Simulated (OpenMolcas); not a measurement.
## Run report: CH₅OSi, energy and gradient calculation (part 1 of 3)

- system: CH₅OSi, multiplicity 2, SMILES CO[SiH2]
- method: B3LYP/6-31G*, UKS (OpenMolcas 26.06)

The geometry comes from this level: PBE0-D4/def2-TZVP.

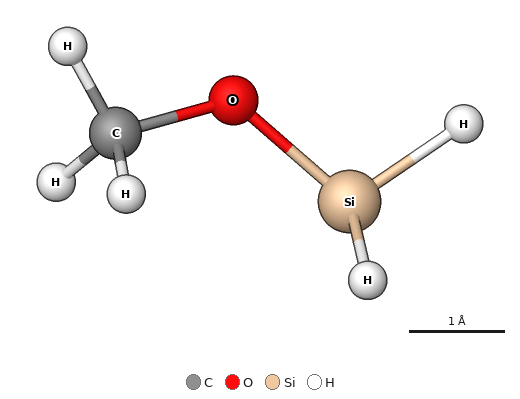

*The structure (ball-and-stick view, seen at a tilt).*

**Results in brief**

| quantity | value |
| --- | --- |
| outcome | converged |
| total energy | −405.795911 hartree |
| basis functions | 59 |
| largest force | 0.607 eV/Å |
| ⟨S²⟩ | 0.751 |
| dipole moment | 1.29 debye |
| hardware | 1 thread of Arm Neoverse V2, 24 GiB of memory available, shared host |
| wall time | 27 s |
| peak memory | 0.39 GiB |

**Input**
```
* CH5OSi Kohn-Sham DFT
&GATEWAY
BasLib
$CurrDir
Coord
8
bohr
C     -0.51362756     2.04241600     0.64382969
O     -0.36963043     0.21637364    -1.28822630
Si    -0.00642507    -2.82721926    -0.77081929
H     -0.21353905     3.89869397    -0.20201172
H      0.93276882     1.73628036     2.09495038
H     -2.37406293     2.02257387     1.54825261
H      0.66291592    -3.95840931    -3.25713195
H      2.05583305    -3.23861263     1.12589883
Basis
6-31Gs
Group
NoSym
&SEWARD
GridInput
Grid=UltraFine
End of Grid
&SCF
UHF
Spin
2
KSDFT
B3LYP
Thresholds
1e-10 1e-07 1e-07 1e-05
PrOrbitals
1 2
&ALASKA
```

Command:
```bash
export MOLCAS_MEM=1860
pymolcas run.input > run.log
```

**Log**
```
--- Start Module: gateway ---

                                              &GATEWAY

                       available to each process: 1.9 GB of memory, 1 thread

 Basis Set     1 Label: C.6-31GS
 Basis set is read from library:.
 basistype.tbl is not found

 Basis Set     2 Label: O.6-31GS
 Basis set is read from library:.
 basistype.tbl is not found

 Basis Set     3 Label: SI.6-31GS
 Basis set is read from library:.
 basistype.tbl is not found

 Basis Set     4 Label: H.6-31GS
 Basis set is read from library:.
 basistype.tbl is not found

++    Symmetry information:
      ---------------------

                    Character Table for C1

                             E
                    a        1  x, y, xy, Rz, z, xz, Ry, yz, Rx, I
--

++    Basis set information:
      ----------------------

      Basis set label: C.6-31GS.........

      Electronic valence basis set:
      ------------------
      Associated Effective Charge   6.000000 au
      Associated Actual Charge      6.000000 au
      Nuclear Model: Point charge

      Shell  nPrim  nBasis  Cartesian Spherical Contaminant
         s      10       3        X
         p       4       2        X
         d       1       1        X

      Basis set label: O.6-31GS.........

      Electronic valence basis set:
      ------------------
      Associated Effective Charge   8.000000 au
      Associated Actual Charge      8.000000 au
      Nuclear Model: Point charge

      Shell  nPrim  nBasis  Cartesian Spherical Contaminant
         s      10       3        X
         p       4       2        X
         d       1       1        X

      Basis set label: SI.6-31GS.........

      Electronic valence basis set:
      ------------------
      Associated Effective Charge  14.000000 au
      Associated Actual Charge     14.000000 au
      Nuclear Model: Point charge

      Shell  nPrim  nBasis  Cartesian Spherical Contaminant
         s      16       4        X
         p      10       3        X
         d       1       1        X

      Basis set label: H.6-31GS.........

      Electronic valence basis set:
      ------------------
      Associated Effective Charge   1.000000 au
      Associated Actual Charge      1.000000 au
      Nuclear Model: Point charge

      Shell  nPrim  nBasis  Cartesian Spherical Contaminant
         s       4       2        X
--

++    Molecular structure info:
      -------------------------

                    ************************************************
                    **** Cartesian Coordinates / bohr, angstrom ****
                    ************************************************

     Center  Label                x              y              z                     x              y              z
        1      C1              -0.513628       2.042416       0.643830             -0.271800       1.080800       0.340700
        2      O2              -0.369630       0.216374      -1.288226             -0.195600       0.114500      -0.681700
        3      SI3             -0.006425      -2.827219      -0.770819             -0.003400      -1.496100      -0.407900
        4      H4              -0.213539       3.898694      -0.202012             -0.113000       2.063100      -0.106900
        5      H5               0.932769       1.736280       2.094950              0.493600       0.918800       1.108600
        6      H6              -2.374063       2.022574       1.548253             -1.256300       1.070300       0.819300
        7      H7               0.662916      -3.958409      -3.257132              0.350800      -2.094700      -1.723600
        8      H8               2.055833      -3.238613       1.125899              1.087900      -1.713800       0.595800

                    ***************************************
                    *    InterNuclear Distances / bohr    *
                    ***************************************

               1 C1            2 O2            3 SI3           4 H4            5 H5            6 H6
    1 C1       0.000000
    2 O2       2.662331        0.000000
    3 SI3      5.096257        3.108550        0.000000
    4 H4       2.061860        3.842357        6.753099        0.000000
    5 H5       2.071602        3.930934        5.469941        3.356500        0.000000
    6 H6       2.068718        3.914808        5.874036        3.354268        3.363923        0.000000
    7 H7       7.253390        4.729858        2.812358        8.475612        7.819661        8.251492
    8 H8       5.892689        4.862901        2.831906        7.606217        5.191329        6.890751

               7 H7            8 H8
    7 H7       0.000000
    8 H8       4.655028        0.000000

                    *******************************************
                    *    InterNuclear Distances / angstrom    *
                    *******************************************

               1 C1            2 O2            3 SI3           4 H4            5 H5            6 H6
    1 C1       0.000000
    2 O2       1.408845        0.000000
    3 SI3      2.696823        1.644974        0.000000
    4 H4       1.091090        2.033288        3.573586        0.000000
    5 H5       1.096244        2.080161        2.894568        1.776183        0.000000
    6 H6       1.094718        2.071627        3.108406        1.775002        1.780111        0.000000
    7 H7       3.838328        2.502933        1.488236        4.485101        4.137986        4.366502
    8 H8       3.118277        2.573336        1.498580        4.025037        2.747133        3.646428

               7 H7            8 H8
    7 H7       0.000000
    8 H8       2.463335        0.000000

                    **************************************
                    *    Valence Bond Angles / degree    *
                    **************************************
                          Atom centers                 Phi
                      2 O2       1 C1       4 H4       108.17
                      2 O2       1 C1       5 H5       111.67
                      2 O2       1 C1       6 H6       111.06
                      4 H4       1 C1       5 H5       108.59
                      4 H4       1 C1       6 H6       108.59
                      5 H5       1 C1       6 H6       108.68
                      7 H7       3 SI3      8 H8       111.12
--

            Nuclear Potential Energy            109.47298550 au

--- Stop Module: gateway /rc=_RC_ALL_IS_WELL_ ---

--- Start Module: seward ---

                                              &SEWARD

                       available to each process: 1.9 GB of memory, 1 thread

               SEWARD will generate:
                  Multipole Moment integrals up to order  2
                  Kinetic Energy integrals
                  Nuclear Attraction integrals (point charge)
                  One-Electron Hamiltonian integrals
                  Velocity integrals
                  Orbital angular momentum around ( -0.1833  -0.8304  -0.5429 )
                  Velocity quadrupole around ( -0.1833  -0.8304  -0.5429 )
                  Two-Electron Repulsion integrals

                   Integrals are discarded if absolute value <: 1.00E-14
                   Integral cutoff threshold is set to       <: 1.00E-16

            Nuclear Potential Energy            109.47298550 au

      Basis set specifications :
      Symmetry species         a
      Basis functions           59

--- Stop Module: seward /rc=_RC_ALL_IS_WELL_ ---

--- Start Module: scf ---

                                                &SCF

                       available to each process: 1.9 GB of memory, 1 thread

++    Input section:
      --------------

      Header of the integral files:

      Cartesian coordinates in angstrom:
      -----------------------------------------------------
      No.  Label        X            Y            Z
      -----------------------------------------------------
       1   C1        -0.27180000   1.08080000   0.34070000
       2   O2        -0.19560000   0.11450000  -0.68170000
       3   SI3       -0.00340000  -1.49610000  -0.40790000
       4   H4        -0.11300000   2.06310000  -0.10690000
       5   H5         0.49360000   0.91880000   1.10860000
       6   H6        -1.25630000   1.07030000   0.81930000
       7   H7         0.35080000  -2.09470000  -1.72360000
       8   H8         1.08790000  -1.71380000   0.59580000
      -----------------------------------------------------
      Nuclear repulsion energy =  109.47298550
--

++    Orbital specifications:
      -----------------------

      Symmetry species               1
                                     a
      Frozen orbitals                0
      Occupied orbitals alpha       17
      Occupied orbitals beta        16
      Secondary orbitals alpha      42
      Secondary orbitals beta       43
      Deleted orbitals               0
      Total number of orbitals      59
      Number of basis functions     59
--

      Molecular charge                           0.000

      Numerical integration parameters
      --------------------------------
      Radial quadrature type:                         MHL
      Size of radial grid:                            99
      Lebedev angular grid:                           41
      Angular grid pruned with the crowding factor:  1.00E+10
                                 and fading factor:  1.00E+01
      Screening threshold for integral computation:   1.00E-11
      Radial quadrature accuracy:                     1.00E-25
      Maximum batch size:                             128
      AO values are stored on disk
      The same grid will be used for all iterations.

      DFT functional specifications
      -----------------------------
      Using Libxc version: 6.2.2
      Please cite the following reference:
      S. Lehtola, C. Steigemann, M. J.T. Oliveira, and M. A.L. Marques.,  SoftwareX 7, 1–5 (2018) doi:10.1016/j.softx.2017.11.002

      * B3LYP

++    Optimization specifications:
      ----------------------------

      SCF Algorithm: Conventional USCF
      D(i)-D(i-1) density differences are used
      Number of density matrices in core                 5
      Maximum number of NDDO SCF iterations            400
      Maximum number of HF SCF iterations              400
      Threshold for SCF energy change             1.00E-10
      Threshold for density matrix                1.00E-07
      Threshold for Fock matrix                   1.00E-07
      Threshold for linear dependence             1.00E-09
      Threshold at which DIIS is turned on        1.50E-01
      Maximum depth in the DIIS procedure                5
      Maximum depth in the BFGS Hessian update          30
      Threshold at which QNR/C2DIIS is turned on  7.50E-02
      Threshold for Norm(delta) (QNR/C2DIIS)      1.00E-05
      All orbitals punched on: UHFORB
--

      Input vectors read from INPORB
      Orbital file label: *Guess orbitals

++ Convergence information
                               UHF B3LYP      iterations: Energy and convergence statistics

Iter     Tot. B3LYP      One-elec.       Two-elec.     Energy      Max Dij or  Max Fij      DNorm      TNorm      AccCon     Time
         Energy          Energy          Energy        Change      Delta Norm                                                in Sec.
   1  -405.442515282  -802.917128219   288.001627439   0.00E+00    5.68E-01*   2.03E-01*    7.06E+00   1.85E+02   None         2.
   2  -405.456382954  -806.499576977   291.570208525  -1.39E-02*   2.06E-01*   7.95E-02*    2.67E+00   1.86E+02   EDIIS        1.
   3  -405.740792248  -807.901993906   292.688216160  -2.84E-01*   2.41E-01*   4.75E-02*    8.91E-01   1.86E+02   EDIIS        1.
   4  -405.716592766  -803.388695867   288.199117603   2.42E-02*   2.30E-02*   2.77E-02*    1.04E+00   1.85E+02   EDIIS        1.
   5  -405.794446720  -806.100176810   290.832744592  -7.79E-02*   2.59E-02*   9.86E-03*    1.58E-01   1.86E+02   c2DIIS       1.
   6  -405.793910349  -805.789917855   290.523022007   5.36E-04*   1.53E-01*   9.32E-03*    1.77E-01   1.86E+02   QNRc2DIIS    1.
   7  -405.793161929  -806.391493880   291.125346453   7.48E-04*   8.26E-02*   1.08E-02*    2.06E-01   1.86E+02   QNRc2DIIS    1.
   8  -405.795906377  -806.048461705   290.779569829  -2.74E-03*   3.10E-03*   6.38E-04*    1.13E-01   1.86E+02   QNRc2DIIS    1.
   9  -405.795910851  -806.062417200   290.793520851  -4.47E-06*   7.96E-04*   7.11E-05*    4.28E-03   1.86E+02   QNRc2DIIS    1.
  10  -405.795910976  -806.061108519   290.792212044  -1.25E-07*   2.59E-04*   1.63E-05*    2.16E-03   1.86E+02   QNRc2DIIS    1.
  11  -405.795910981  -806.061767120   290.792870641  -4.94E-09*   9.06E-05*   9.45E-06*    4.94E-04   1.86E+02   QNRc2DIIS    1.
  12  -405.795910983  -806.061527854   290.792631373  -2.12E-09*   2.45E-05*   1.37E-06*    2.28E-04   1.86E+02   QNRc2DIIS    1.
  13  -405.795910983  -806.061599020   290.792702538  -7.49E-11    8.13E-06    3.91E-07*    5.15E-05   1.86E+02   QNRc2DIIS    1.
  14  -405.795910983  -806.061575162   290.792678680  -6.82E-12    1.23E-06    7.56E-08     1.55E-05   1.86E+02   QNRc2DIIS    1.

       Convergence after  14 Iterations
--

 *****************************************************************************************************************************
 *                                             SCF/KS-DFT Program, Final results                                             *
 *                                                       Final Results                                                       *
 *****************************************************************************************************************************
```
